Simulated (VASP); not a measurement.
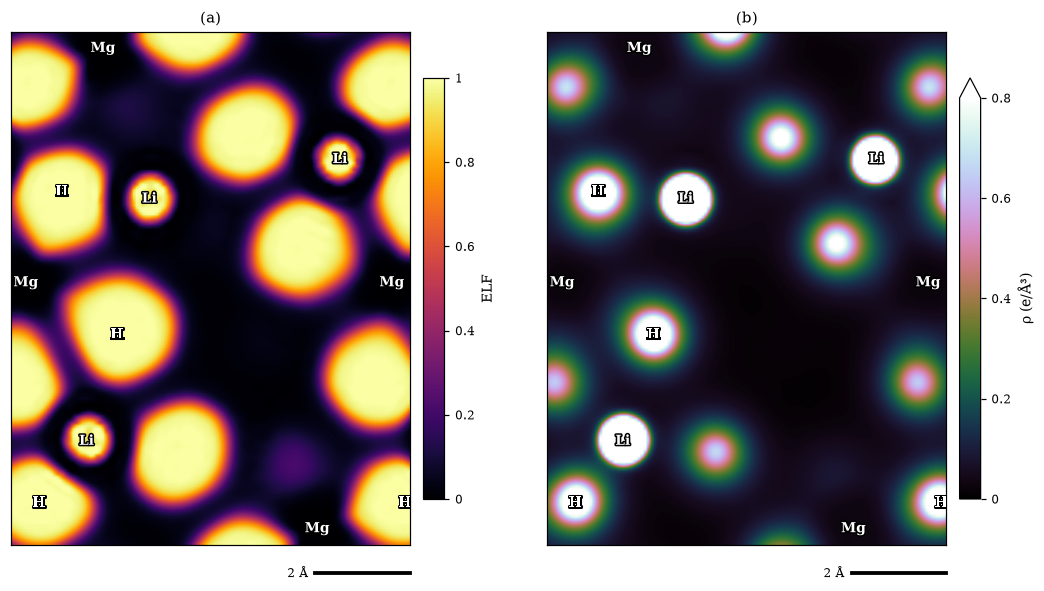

Figure. Li7Mg4H16 (cell charge −1, with a compensating background) (cell with a defect). (a) ELF; (b) valence charge density (pseudo) on the (111) plane of the calculation cell.

Not relaxed (largest force 1.0 eV/Å).

All numbers below come from VASP Kohn-Sham DFT of a periodic cell, r2SCAN, VASP PAW PBE potentials, recommended (VASP).

**Read the bonding off the picture.**

The section cuts through Li, Mg and H sites.
Atoms just off the plane (H, 0.3 Å away) can leave unmarked features too.
Li–H (1.68 Å): the density is about 0.21 e/Å³ at the midpoint; the ELF climbs to about 1 towards the hydrogen.
Li–H (1.86 Å): ρ is about 0.16 e/Å³ halfway; the ELF climbs to about 1 towards the hydrogen.
Mg–H (1.93 Å): the density is about 0.16 e/Å³ at the midpoint; the ELF climbs to about 1 towards the hydrogen.
Between the atoms the lowest density in this plane is 0.01 e/Å³.

**Does the calculation give a band gap?**

It is gapped, with a Kohn–Sham gap of 3.6 eV on the k-point mesh (the band edges may lie off the mesh, which would make the gap smaller).

Timing: the r2SCAN single point behind this (27 atoms in its input) took 4.1 min of wall time on one MPI rank of Intel Xeon Platinum 8488C (Sapphire Rapids). The command was `mpirun -np 1 vasp_std > vasp.out`. The host was shared with other jobs, which can slow a run.
